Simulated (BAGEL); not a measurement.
# CH3Cl (chloromethane) at PBE0/def2-TZVPP (density fitting with qzvpp-jkfit)

What is the energy change on altering one bond length of CH3Cl (chloromethane) at PBE0/def2-TZVPP (density fitting with qzvpp-jkfit)? 

Program for the calculation: BAGEL 1.2.2.

16 further runs of the same task are left out: 1 that didn't finish, 15 set aside as unsound or not needed.

**Experimental background.**

From NIST CCCBDB, for the gas: dipole moment 1.87 D.

The results are compared with them further down.

**1. The system as given**

CH3Cl has 5 atoms, charge 0, and is taken as a singlet. As SMILES, `CCl`. The coordinates come from a PBE0-D4/def2-TZVP relaxation.

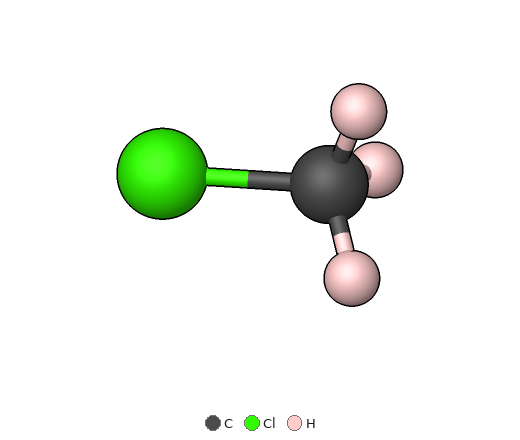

Viewed from a chosen angle; carbon dark grey, chlorine green, hydrogen pink.

**2. A single-point energy at PBE0/def2-TZVPP (density fitting with qzvpp-jkfit)**

Input file dft.json:

```json
{ "bagel": [

{
  "title": "molecule",
  "basis": "tzvpp",
  "df_basis": "qzvpp-jkfit",
  "angstrom": true,
  "geometry": [
    { "atom": "C", "xyz": [      -0.120900,       0.010000,       0.051300 ] },
    { "atom": "Cl", "xyz": [       1.469400,      -0.290800,      -0.672500 ] },
    { "atom": "H", "xyz": [      -0.284800,      -0.715400,       0.844700 ] },
    { "atom": "H", "xyz": [      -0.880000,      -0.097100,      -0.720100 ] },
    { "atom": "H", "xyz": [      -0.133800,       1.019700,       0.455100 ] }
  ]
},

{ "title": "ks", "xc_func": "pbe0" },

{ "title": "print", "file": "orbitals.molden", "orbitals": true }

]}
```

Started as:

```sh
$ BAGEL_NUM_THREADS=1 BAGEL dft.json > dft.out
```

The program printed:

```text
* using 1 threads per process

  ===============================================================
  ===============================================================

  *** Geometry ***

  { "atom" : "C", "xyz" : [     -0.228468,      0.018897,      0.096943 ] },
  { "atom" : "Cl", "xyz" : [      2.776764,     -0.549532,     -1.270841 ] },
  { "atom" : "H", "xyz" : [     -0.538194,     -1.351910,      1.596252 ] },
  { "atom" : "H", "xyz" : [     -1.662959,     -0.183492,     -1.360792 ] },
  { "atom" : "H", "xyz" : [     -0.252845,      1.926954,      0.860014 ] },

  Number of auxiliary basis functions:      257

  Since a DF basis is specified, we compute 2- and 3-index integrals:
    o Being stored without compression. Storage requirement is 0.027 GB

  Number of basis functions:      115
  Number of electrons      :       26

    * METHOD: MOLECULE                             0.09

  *** Kohn-Sham DFT ***

    * Removing 7370 points whose weight is below 1.00e-10
    * Grid points: 67160

  === Nuclear Repulsion ===
    51.5382871537

       - DIIS with orbital gradients will be used.

  === KS iteration (pbe0 / tzvpp) ===
      0       -358.80246311          0.36675859           0.20
      1       -308.82143598          0.22709145           0.20
      2       -329.84810644          0.41320305           0.20
      3       -442.32766355          0.25388339           0.19
      4       -462.42687951          0.20195501           0.20
      5       -472.62143806          0.19760729           0.20
      6       -472.95108352          0.20050536           0.20
      7       -476.12761344          0.18232153           0.20
      8       -498.47099841          0.05575103           0.20
      9       -499.53799286          0.03486831           0.20
     10       -499.90958659          0.00845511           0.20
     11       -499.93584474          0.00087919           0.20
     12       -499.93608442          0.00043925           0.20
     13       -499.93615274          0.00008169           0.20
     14       -499.93615676          0.00001214           0.20
     15       -499.93615682          0.00000333           0.19
     16       -499.93615682          0.00000180           0.20
     17       -499.93615682          0.00000022           0.20
     18       -499.93615682          0.00000006           0.20
     19       -499.93615682          0.00000001           0.20
     20       -499.93615682          0.00000001           0.20
    * SCF iteration converged.

    * Permanent dipole moment:
           (    0.670420,    -0.126832,    -0.305119) a.u.

    * METHOD: KS                                   4.46

    * METHOD: PRINT                                0.02

  ===============================================================
```

Wall time 4.8 s (1 thread of Arm Neoverse V2, shared host); peak memory 0.36 GiB.

**3. The distorted shape**

Input file dft.json:

```json
{ "bagel" : [

{
  "title" : "molecule",
  "basis" : "tzvpp",
  "df_basis" : "qzvpp-jkfit",
  "angstrom" : "true",
  "geometry" : [
    { "atom" : "C", "xyz" : [      -0.038947,       0.372715,      -0.345416 ] },
    { "atom" : "Cl", "xyz" : [       1.551353,       0.071915,      -1.069216 ] },
    { "atom" : "H", "xyz" : [      -0.284800,      -0.715400,       0.844700 ] },
    { "atom" : "H", "xyz" : [      -0.798047,       0.265615,      -1.116816 ] },
    { "atom" : "H", "xyz" : [      -0.051847,       1.382415,       0.058384 ] }
  ]
},

{ "title" : "ks", "xc_func" : "pbe0" },

{ "title" : "print", "file" : "orbitals.molden", "orbitals" : "true" }

]}
```

Started as:

```sh
$ BAGEL_NUM_THREADS=1 BAGEL dft.json > dft.out
```

The program printed:

```text
* using 1 threads per process

  ===============================================================
  ===============================================================

  *** Geometry ***

  { "atom" : "C", "xyz" : [     -0.073599,      0.704329,     -0.652742 ] },
  { "atom" : "Cl", "xyz" : [      2.931632,      0.135900,     -2.020525 ] },
  { "atom" : "H", "xyz" : [     -0.538194,     -1.351910,      1.596252 ] },
  { "atom" : "H", "xyz" : [     -1.508090,      0.501940,     -2.110476 ] },
  { "atom" : "H", "xyz" : [     -0.097977,      2.612386,      0.110330 ] },

  Number of auxiliary basis functions:      257

  Since a DF basis is specified, we compute 2- and 3-index integrals:
    o Being stored without compression. Storage requirement is 0.027 GB

  Number of basis functions:      115
  Number of electrons      :       26

    * METHOD: MOLECULE                             0.08

  *** Kohn-Sham DFT ***

    * Removing 6778 points whose weight is below 1.00e-10
    * Grid points: 67752

  === Nuclear Repulsion ===
    49.8780943074

       - DIIS with orbital gradients will be used.

  === KS iteration (pbe0 / tzvpp) ===
      0       -359.32303938          0.36614047           0.19
      1       -311.85688628          0.20683920           0.19
      2       -330.39012398          0.41304100           0.20
      3       -437.10969651          0.26802351           0.21
      4       -454.29840273          0.22527980           0.21
      5       -461.60437591          0.21090494           0.21
      6       -463.68206262          0.20774943           0.21
      7       -410.93498447          0.25681711           0.21
      8       -499.35461605          0.03369017           0.20
      9       -499.58375415          0.01983457           0.20
     10       -499.82392653          0.00945265           0.19
     11       -499.85442286          0.00378596           0.19
     12       -499.85909070          0.00099942           0.19
     13       -499.85941757          0.00003625           0.19
     14       -499.85941814          0.00001809           0.20
     15       -499.85941826          0.00000409           0.20
     16       -499.85941827          0.00000113           0.21
     17       -499.85941827          0.00000064           0.20
     18       -499.85941827          0.00000033           0.20
     19       -499.85941827          0.00000003           0.20
     20       -499.85941827          0.00000000           0.21
    * SCF iteration converged.

    * Permanent dipole moment:
           (    0.550005,    -0.212871,    -0.146905) a.u.

    * METHOD: KS                                   4.49

    * METHOD: PRINT                                0.02

  ===============================================================
```

Run time: 4.8 s. Hardware: 1 thread of Arm Neoverse V2, shared host; peak memory 0.36 GiB.

**4. What came out**

Level: PBE0/def2-TZVPP (density fitting with qzvpp-jkfit).

| quantity | value |
| --- | --- |
| first shape: total energy | -499.93616 Eh |
| first shape: dipole moment | 1.90 D |
| first shape: HOMO energy | -8.42 eV |
| first shape: LUMO energy | 0.84 eV |
| first shape: HOMO–LUMO gap | 9.26 eV |
| distorted shape: total energy | -499.85942 Eh |
| distorted shape: dipole moment | 1.54 D |
| distorted shape: HOMO energy | -8.15 eV |
| distorted shape: LUMO energy | -0.79 eV |
| distorted shape: HOMO–LUMO gap | 7.36 eV |
| energy change with the C1–H3 bond stretched from 1.087 to 1.631 Å | 2.088 eV |

What this shows: With the C1–H3 bond stretched from 1.087 to 1.631 Å the energy rises by 2.09 eV (48 kcal/mol). The measured dipole moment is 1.87 D (NIST CCCBDB); the computed value is 0.03 D (1.6 %) too high.
